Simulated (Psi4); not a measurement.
**CHFO (formyl fluoride) at B3LYP/6-31G(d) (Cartesian functions)**

Aim: the vertical singlet–triplet gap of CHFO (formyl fluoride) at B3LYP/6-31G* (Cartesian functions), from 2 runs. Input form: a Python script.

Program for the calculation: Psi4 1.11.

1 further run of the same task is left out (set aside as unsound or not needed).

**The experiment to reproduce.**

From NIST CCCBDB, for the gas: dipole moment 2.02 D.

How close the calculation comes is told below.

**1. The system as given**

CHFO: 4 atoms, total charge 0, spin state singlet. SMILES: `O=CF`. The coordinates come from a PBE0-D4/def2-TZVP relaxation.

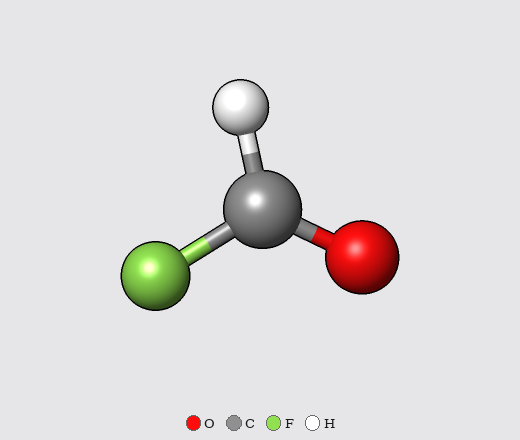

The structure, seen from a chosen angle (oxygen red, carbon grey, fluorine green, hydrogen white).

**2. A single-point energy at B3LYP/6-31G(d) (Cartesian functions)**

The input, job.py:

```python
import psi4

psi4.set_memory(2200000000)
psi4.set_num_threads(1)
psi4.set_output_file('output.dat', False)

geom = psi4.geometry("""
O     -0.889340     0.201180     0.827740
C     -0.046400     0.067520     0.021620
F      0.585200    -1.091810    -0.181820
H      0.350540     0.823120    -0.667550
symmetry c1
""")

options = {'basis': '6-31G*', 'puream': False, 'e_convergence': 1e-09, 'd_convergence': 1e-08, 'scf_type': 'pk', 'dft_radial_points': 99, 'dft_spherical_points': 590}
psi4.set_options(options)

E, wfn = psi4.energy("b3lyp", molecule=geom, return_wfn=True)
psi4.oeprop(wfn, "MULLIKEN_CHARGES", "LOWDIN_CHARGES", "WIBERG_LOWDIN_INDICES")
print('E =', round(E, 9))
```

The run is started by

```sh
$ python job.py
```

output.dat:

```text
[...]
  Running in c1 symmetry.
[...]
  Nuclear repulsion =   67.665503781209736
[...]
  Multiplicity = 1
[...]
  Nalpha       = 12
  Nbeta        = 12
[...]
    Number of basis functions: 47
[...]
   @RKS iter   1:  -213.64185626258541   -2.21927e-01   1.21535e-02 DIIS/ADIIS
[...]
   @RKS iter  11:  -213.76248163076826   -1.98952e-13   1.49940e-09 DIIS
[...]
    Orbital Energies [Eh]
    ---------------------
    Doubly Occupied:
       1A    -24.735797     2A    -19.184795     3A    -10.364248
       4A     -1.258315     5A     -1.092239     6A     -0.662239
       7A     -0.567953     8A     -0.504027     9A     -0.497275
      10A     -0.413205    11A     -0.388361    12A     -0.324916
[...]
  @RKS Final Energy:  -213.76248163076826
   => Energetics <=
    Nuclear Repulsion Energy =             67.6655037812097362
    One-Electron Energy =                -428.4628309811424174
    Two-Electron Energy =                 167.1042732694057520
    DFT Exchange-Correlation Energy =     -20.0694277002413379
    Empirical Dispersion Energy =           0.0000000000000000
    VV10 Nonlocal Energy =                  0.0000000000000000
    Total Energy =                       -213.7624816307682636
[...]
 Multipole Moments:
 ------------------------------------------------------------------------------------
     Multipole            Electronic (a.u.)      Nuclear  (a.u.)        Total (a.u.)
 ------------------------------------------------------------------------------------
 L = 1.  Multiply by 2.5417464519 to convert [e a0] to [Debye]
 Dipole X            :          0.6491159           -0.2277781            0.4213377
 Dipole Y            :         -1.4652894            1.8022228            0.3369334
 Dipole Z            :         -0.1055266           -0.4500990           -0.5556256
 Magnitude           :                                                    0.7744478
[...]
  Mulliken Charges: (a.u.)
   Center  Symbol    Alpha    Beta     Spin     Total
       1     O     4.16238  4.16238  0.00000 -0.32477
       2     C     2.79772  2.79772  0.00000  0.40456
       3     F     4.61099  4.61099  0.00000 -0.22198
       4     H     0.42891  0.42891  0.00000  0.14218
   Total alpha = 12.00000, Total beta = 12.00000, Total charge =  0.00000
  Lowdin Charges: (a.u.)
   Center  Symbol    Alpha    Beta     Spin     Total
       1     O     4.09057  4.09057  0.00000 -0.18115
       2     C     2.90670  2.90670  0.00000  0.18660
[...]
```

On the terminal:

```text
E = -213.762481631
```

Wall time 4.5 s (1 thread of Intel Xeon 6975P-C (Granite Rapids), shared host); peak memory 0.5 GiB.

**3. The triplet**

The input, run.py:

```python
import psi4

psi4.set_memory(2200000000)
psi4.set_num_threads(1)
psi4.core.set_output_file('output.dat', False)

geom = psi4.geometry("""
0 3
O
C 1 1.173986
F 2 1.335797 1 122.88018
H 2 1.097018 1 127.78898 3 179.99978
symmetry c1
""")

psi4.set_options({
    'basis': '6-31G*',
    'reference': 'uks',
    'puream': False,
    'e_convergence': 1e-09,
    'd_convergence': 1e-08,
    'scf_type': 'pk',
    'dft_radial_points': 99,
    'dft_spherical_points': 590,
    'maxiter': 100,
})

E, wfn = psi4.energy("b3lyp", molecule=geom, return_wfn=True)
psi4.oeprop(wfn, "MULLIKEN_CHARGES", "DIPOLE", "WIBERG_LOWDIN_INDICES")
print('E =', round(E, 9))
for k, v in sorted(psi4.core.scalar_variables().items()):
    print(f'{k:45s} {v:18.10f}')
```

The run is started by

```sh
$ python run.py
```

output.dat:

```text
[...]
  Running in c1 symmetry.
[...]
  Nuclear repulsion =   67.665483232900357
[...]
  Multiplicity = 3
[...]
  Nalpha       = 13
  Nbeta        = 11
[...]
    Number of basis functions: 47
[...]
   @UKS iter   1:  -213.48183475129451   -6.19065e-02   8.42689e-03 ADIIS/DIIS
[...]
   @UKS iter  13:  -213.56004094218875   -2.95586e-12   7.86140e-09 DIIS
[...]
   @S^2 Observed:                2.004609815E+00
[...]
    Orbital Energies [Eh]
    ---------------------
    Alpha Occupied:
       1A    -24.723253     2A    -19.262034     3A    -10.286045
       4A     -1.249444     5A     -1.155260     6A     -0.659407
       7A     -0.582291     8A     -0.541974     9A     -0.517628
      10A     -0.425807    11A     -0.425461    12A     -0.401615
      13A     -0.120455
    Alpha Virtual:
      14A      0.111476    15A      0.196845    16A      0.251211
      17A      0.487115    18A      0.501180    19A      0.648312
      20A      0.691063    21A      0.779759    22A      0.829982
      23A      0.904157    24A      0.958827    25A      1.109238
[...]
  @UKS Final Energy:  -213.56004094218875
   => Energetics <=
    Nuclear Repulsion Energy =             67.6654832329003568
    One-Electron Energy =                -428.2239800037539226
    Two-Electron Energy =                 167.0926361352454137
    DFT Exchange-Correlation Energy =     -20.0941803065805686
    Empirical Dispersion Energy =           0.0000000000000000
    VV10 Nonlocal Energy =                  0.0000000000000000
    Total Energy =                       -213.5600409421887491
[...]
 Multipole Moments:
 ------------------------------------------------------------------------------------
     Multipole            Electronic (a.u.)      Nuclear  (a.u.)        Total (a.u.)
 ------------------------------------------------------------------------------------
 L = 1.  Multiply by 2.5417464519 to convert [e a0] to [Debye]
 Dipole X            :         -0.0000010            0.0000031            0.0000022
 Dipole Y            :         -1.4376112            1.8705401            0.4329289
 Dipole Z            :          0.2492437           -0.0596724            0.1895713
 Magnitude           :                                                    0.4726148
[...]
  Mulliken Charges: (a.u.)
   Center  Symbol    Alpha    Beta     Spin     Total
       1     O     4.56857  3.55246  1.01611 -0.12103
       2     C     3.31387  2.52820  0.78566  0.15793
       3     F     4.68107  4.54629  0.13479 -0.22736
       4     H     0.43649  0.37305  0.06344  0.19045
   Total alpha = 13.00000, Total beta = 11.00000, Total charge =  0.00000
  Wiberg Bond Indices using Orthogonal Lowdin Orbitals:
  Total Bond Index:
  Irrep: 1 Size: 4 x 4
[...]
```

On the terminal:

```text
E = -213.560040942
CURRENT ENERGY                                   -213.5600409422
CURRENT REFERENCE ENERGY                         -213.5600409422
DD SOLVATION ENERGY                                 0.0000000000
DFT FUNCTIONAL TOTAL ENERGY                      -213.5600409422
DFT TOTAL ENERGY                                 -213.5600409422
DFT VV10 ENERGY                                     0.0000000000
DFT XC ENERGY                                     -20.0941803066
GRID ELECTRONS ALPHA                               13.0000000560
GRID ELECTRONS BETA                                11.0000000794
GRID ELECTRONS TOTAL                               24.0000001353
NUCLEAR REPULSION ENERGY                           67.6654832329
ONE-ELECTRON ENERGY                              -428.2239800038
PCM POLARIZATION ENERGY                             0.0000000000
PE ENERGY                                           0.0000000000
SCF ITERATION ENERGY                             -213.5600409422
SCF ITERATIONS                                     13.0000000000
SCF TOTAL ENERGY                                 -213.5600409422
TWO-ELECTRON ENERGY                               167.0926361352
XC GRID RADIAL POINTS                              99.0000000000
XC GRID SPHERICAL POINTS                          590.0000000000
XC GRID TOTAL POINTS                           222480.0000000000
```

It took 6.6 s on 1 thread of Intel Xeon 6975P-C (Granite Rapids), shared host; peak memory 0.51 GiB.

**4. Results**

Level: B3LYP/6-31G* (Cartesian functions).

| quantity | value |
| --- | --- |
| singlet: total energy | -213.76248 Eh |
| singlet: dipole moment | 1.97 D |
| singlet: HOMO energy | -8.84 eV |
| singlet: LUMO energy | -0.65 eV |
| singlet: HOMO–LUMO gap | 8.19 eV |
| triplet: total energy | -213.56004 Eh |
| triplet: dipole moment | 1.20 D |
| triplet: HOMO energy (highest over α and β) | -3.28 eV |
| triplet: ⟨S²⟩ | 2.005 |
| vertical energy of the triplet above the singlet | 5.509 eV |

In words: At this shape the triplet lies 5.51 eV (127 kcal/mol) above the singlet. At B3LYP/6-31G*: Experiment gives 2.02 D for the dipole moment (NIST CCCBDB), so the computed value is 0.05 D (2.6 %) too low.
